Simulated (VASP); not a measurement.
# TaC: density of states

TaC (space group Fm3̄m, No. 225), with a = 4.449 Å. A PBE-D3(BJ) calculation by VASP (13 × 13 × 13 k-points). The cell was relaxed with PBE-D3(BJ). Zero is the Fermi level.

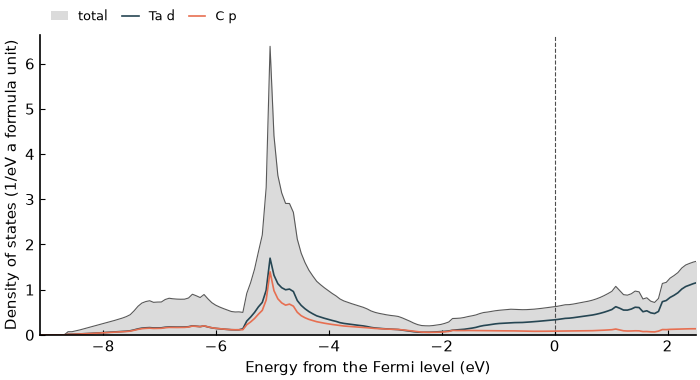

At the Fermi level there are 0.62 states per eV and formula unit; within 0.3 eV of it the states are mostly Ta d (about 55 %), then C p (15 %). By $\gamma = \pi^2 k_B^2 N(E_F)/3$ this means an electronic heat capacity of 1.5 mJ/(mol K²) times the temperature, before electron–phonon coupling raises it. From about −8.6 eV up to zero the filled states follow one another without a break and hold 7 electrons a formula unit. The run's other 8 electrons a formula unit lie deeper. Shares are parts of the total, and like the curves by orbital they count only what lies inside spheres round the atoms. The run leaves out spin–orbit coupling, which for Ta splits and shifts bands noticeably.

The run (VASP, SCF and DOS, PBE+D3(BJ), TaC, 2 atoms, k-mesh 13×13×13, cutoff 520 eV) took 10 s on 2 MPI ranks of AMD EPYC 9R14 (Zen 4), shared host.
